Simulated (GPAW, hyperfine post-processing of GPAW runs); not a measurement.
# Reading the 39K spectrum of KFeF4

Calculated values: DFT, revPBE+U, plane-wave PAW, GPAW setups, collinear spin, scalar-relativistic (GPAW), contact and point-dipole shifts scaled to 320 K with Θ = 0 K (a pure Curie law); spin-only moments, above the ordering temperature.

```cif
data_structure
_symmetry_space_group_name_H-M 'P 1'
_symmetry_Int_Tables_number 1
_cell_length_a 6.3267
_cell_length_b 6.3267
_cell_length_c 7.6515
_cell_angle_alpha 90.000
_cell_angle_beta 90.000
_cell_angle_gamma 143.633
_cell_volume 181.60
loop_
_atom_site_label
_atom_site_type_symbol
_atom_site_fract_x
_atom_site_fract_y
_atom_site_fract_z
_atom_site_occupancy
Fe1 Fe 0.00000 0.00000 0.00000 1
Fe2 Fe 0.00000 0.00000 0.50000 1
K3 K 0.72946 0.27054 0.75000 1
K4 K 0.27054 0.72946 0.25000 1
F5 F 0.95647 0.04353 0.75000 1
F6 F 0.04353 0.95647 0.25000 1
F7 F 0.50000 0.50000 0.00000 1
F8 F 0.50000 0.50000 0.50000 1
F9 F 0.84431 0.15569 0.44600 1
F10 F 0.15569 0.84431 0.55400 1
F11 F 0.15569 0.84431 0.94600 1
F12 F 0.84431 0.15569 0.05400 1
```

39K MAS at 9.4 T (18.7 MHz), 20 kHz, 320 K; contact and dipolar shift alone, no orbital or quadrupolar part; lines under 1.5 % of the strongest are left out. Lines of the NMR spectrum (strongest = 100):

| position (ppm) | intensity |
| --- | --- |
| 548.8 | 18 |
| 1618.3 | 100 |
| 2687.8 | 12 |
| 3757.4 | 4.0 |

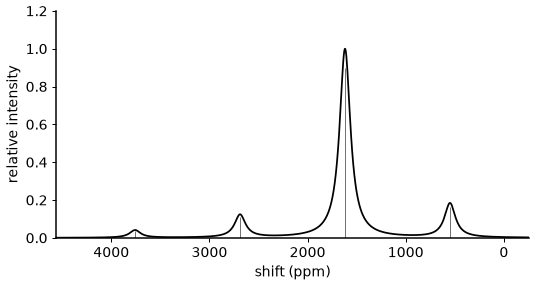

The NMR spectrum, broadened with Lorentzians of width 134 ppm; bars mark the lines.

Q: Find the isotropic shifts among the lines and assign them to the K sites.

Sidebands are spaced by 1070 ppm (the spinning rate over the resonance of 18.7 MHz). An isotropic line need not be the tallest: it is the area-weighted centre of its own family of sidebands, and the one that stays put when the rate is changed. Isotropic shifts: 1618 ppm for atom 3 and the 1 atom equivalent to it (6 Fe through links of 90° (4), 105 to 108° (4) and 117° (4)), reduced anisotropy 1523 ppm.

Measured cost: 2.4 min on 4 MPI ranks of Arm Neoverse V2, shared host (GPAW, SCF, revPBE+U, spin-polarised, KFeF4, 12 atoms, k-mesh 5×5×3, cutoff 500 eV).

[Logs are printed without paths, hosts, clocks, repeated set-up lines and the standing remarks that a program may print on its own settings, such as how far it seeks lower states.]

[Hosts, paths, dates, database ids (printed as entryN), source tags and the programs' standing remarks are cut or masked in the printed files.]
